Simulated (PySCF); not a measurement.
# doublet CH2ClI+ at 6 levels

Wanted: a comparison of 6 runs (U-wB97M-V/def2-SVPD, U-wB97X/def2-SVPD, UB2PLYP/def2-SVPD, UB3LYP/def2-SVPD, UM06-2X/def2-SVPD, UM06-L/def2-SVPD) of doublet CH2ClI+. 

Program for the calculation: PySCF 2.14.0.

4 further runs of the same task are left out: 1 that didn't finish, 3 set aside as unsound or not needed.

**What is known from experiment.**

Chloroiodomethane has been studied in the gas phase by photoionisation. Mass-analysed threshold ionisation in earlier work gave an adiabatic ionisation energy of 9.7506 ± 0.0006 eV [1]. The onset of the parent-ion yield, measured with synchrotron radiation on an effusive beam at 298 K, is 9.71 ± 0.01 eV [1]. The source regards the two as consistent [1], though they differ by 0.04 eV, more than the stated uncertainties. The electron is removed from the iodine nonbonding orbitals, leaving the cation in its ground state [1].

Photoionisation efficiency curves from the same beam experiment gave appearance energies for the fragment ions. Loss of iodine, forming CH₂Cl⁺, begins at 10.79 ± 0.01 eV, and loss of chlorine, forming CH₂I⁺, at 11.66 ± 0.03 eV [1]. The source attributes the former to direct breaking of the C–I bond [1]. Spin–orbit coupling in the free iodine atom lowers this threshold by roughly 0.3 eV relative to a calculation that omits it.

I⁺ appears at 13.15 ± 0.19 eV and ICl⁺ at 15.01 ± 0.02 eV [1]. Both lie above the adiabatic thresholds calculated for barrierless dissociation, ICl⁺ by much the more [1], and they are upper limits to the reaction energies.

For the electronic ground state, earlier experimental work gave a C–Cl length of 1.774 Å, a C–I length of 2.137 Å and a Cl–C–I angle of 112.5° [1].

Sources

[1] "VUV Photofragmentation of Chloroiodomethane: The Iso-CH2I–Cl and Iso-CH2Cl–I Radical Cation Formation" (2020, doi:10.1021/acs.jpca.0c05754)

This is context; the session makes no direct comparison.

### Step 1. Starting point

The species is CH2ClI+ (5 atoms), meant as a doublet with charge +1. SMILES of the parent species: `ClCI`. The coordinates come from a PBE0-D4/def2-TZVP relaxation. That shape belongs to the parent species and isn't relaxed for this state.

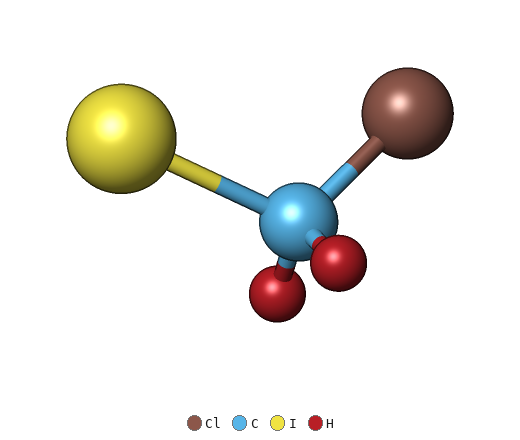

The structure, seen from a chosen angle (chlorine brown, carbon blue, iodine yellow, hydrogen red).

### Step 2. The energy at U-wB97M-V/def2-SVPD (core potential) (run 1)

input.xyz reads:

```xyz
5

Cl    -1.482060     0.193760     0.868050
C     -0.060630     0.102140    -0.155090
I      1.553870    -1.000400     0.702870
H      0.310770     1.105040    -0.335830
H     -0.321930    -0.400540    -1.080000
```

job.py reads:

```python
from pyscf import gto, dft

mol = gto.M(
    atom='input.xyz',
    charge=1,
    max_memory=1860,
    verbose=3,
    ecp={'I': 'def2-svp'},
    basis='def2-svpd',
    spin=1,
)

calc0 = dft.UKS(mol)
calc0.xc = 'wb97m-v'
calc0.nlcgrids.level = 1
calc0.conv_tol = 1e-10
calc0.grids.level = 5
calc0.kernel()
if not calc0.converged:
    calc0 = calc0.newton().run(calc0.mo_coeff, calc0.mo_occ)

e_final = calc0.e_tot
print('Final energy', e_final)
```

The run is started by

```
$ OMP_NUM_THREADS=1 python job.py
```

Standard output:

```text
WARN: HOMO -0.663488536834464 >= LUMO -0.663488536834471

converged SCF energy = -796.60481498218  <S^2> = 0.75282429  2S+1 = 2.0028223
Final energy -796.6048149821804
```

Wall time 3.9 min (1 thread of Arm Neoverse N1, shared host); peak memory 0.55 GiB.

### Step 3. The energy at U-wB97X/def2-SVPD (core potential) (run 2)

calc.py reads:

```python
from pyscf import gto, dft

mol = gto.M(
    atom='''
Cl      -1.482060       0.193760       0.868050
C       -0.060630       0.102140      -0.155090
I        1.553870      -1.000400       0.702870
H        0.310770       1.105040      -0.335830
H       -0.321930      -0.400540      -1.080000
''',
    spin=1,
    charge=1,
    basis='def2-svpd',
    ecp={'I': 'def2-svp'},
    max_memory=1860,
    verbose=3,
)

mf = dft.UKS(mol)
mf.xc = 'wb97x'
mf.grids.level = 5
mf.conv_tol = 1e-10
mf.kernel()
if not mf.converged:
    mf = mf.newton().run(mf.mo_coeff, mf.mo_occ)

e_final = mf.e_tot
print(f'total energy: {e_final:.8f} hartree')
```

The run is started by

```
$ OMP_NUM_THREADS=1 python calc.py
```

Standard output:

```text
WARN: HOMO -0.224291084348489 >= LUMO -0.224010204479478

converged SCF energy = -796.700849099137  <S^2> = 0.75275801  2S+1 = 2.0027561
total energy: -796.70084910 hartree
```

Run time: 87 s. Hardware: 1 thread of Arm Neoverse N1, shared host; peak memory 0.51 GiB.

Runs 3 to 5 aren't shown in full; the table further down has their settings and results.

### Step 4. The energy at UM06-L/def2-SVPD (core potential) (run 6)

mol.xyz reads:

```xyz
5
CH2ClI
Cl    -1.482060     0.193760     0.868050
C     -0.060630     0.102140    -0.155090
I      1.553870    -1.000400     0.702870
H      0.310770     1.105040    -0.335830
H     -0.321930    -0.400540    -1.080000
```

calc.py reads:

```python
from pyscf import gto, dft

system = gto.M(
    atom='mol.xyz',
    spin=1,
    basis='def2-svpd',
    verbose=3,
    max_memory=1860,
    charge=1,
    ecp={'I': 'def2-svp'},
)

mf = dft.UKS(system)
mf.xc = 'm06-l'
mf.grids.level = 5
mf.conv_tol = 1e-10
mf.kernel()
if not mf.converged:
    mf = mf.newton().run(mf.mo_coeff, mf.mo_occ)

energy = mf.e_tot
print(f'total energy: {energy:.8f} hartree')
```

The run is started by

```
$ OMP_NUM_THREADS=1 python calc.py
```

Standard output:

```text
WARN: HOMO -0.614310025886002 >= LUMO -0.614310025886003

WARN: HOMO -0.349591575352863 >= LUMO -0.350103597732824

converged SCF energy = -796.840285600349  <S^2> = 0.75187434  2S+1 = 2.0018735
total energy: -796.84028560 hartree
```

Run time: 2.4 min. Hardware: 1 thread of Arm Neoverse N1, shared host; peak memory 0.54 GiB.

### Step 5. All runs side by side

| run | level | nlc grid | frozen core orbitals | energy (Eh) | HOMO energy (eV) | LUMO energy (eV) | ⟨S²⟩ | wall time |
| --- | --- | --- | --- | --- | --- | --- | --- | --- |
| 1 | U-wB97M-V/def2-SVPD (core potential) | 1 | – | -796.604815 | -16.20 | -10.13 | 0.753 | 3.9 min |
| 2 | U-wB97X/def2-SVPD (core potential) | – | – | -796.700849 | -16.32 | -10.33 | 0.753 | 87 s |
| 3 | UB2PLYP/def2-SVPD (core potential) | – | 10 | -796.200593 | -15.07 | -10.87 | 0.755 | 65 s |
| 4 | UB3LYP/def2-SVPD (core potential) | – | – | -796.777268 | -13.85 | -12.49 | 0.752 | 61 s |
| 5 | UM06-2X/def2-SVPD (core potential) | – | – | -796.557194 | -15.24 | -10.91 | 0.757 | 2.1 min |
| 6 | UM06-L/def2-SVPD (core potential) | – | – | -796.840286 | -12.96 | -12.80 | 0.752 | 2.4 min |

### Step 6. What came out

```
                                 quantity          value
                      run 6: total energy  -796.84029 Eh
run 6: HOMO energy (highest over α and β)      -12.96 eV
 run 6: LUMO energy (lowest over α and β)      -12.80 eV
                              run 6: ⟨S²⟩          0.752
```

**Reading.** Totals of different functionals can't be ranked against each other. All runs together took 12 min, the longest 3.9 min.
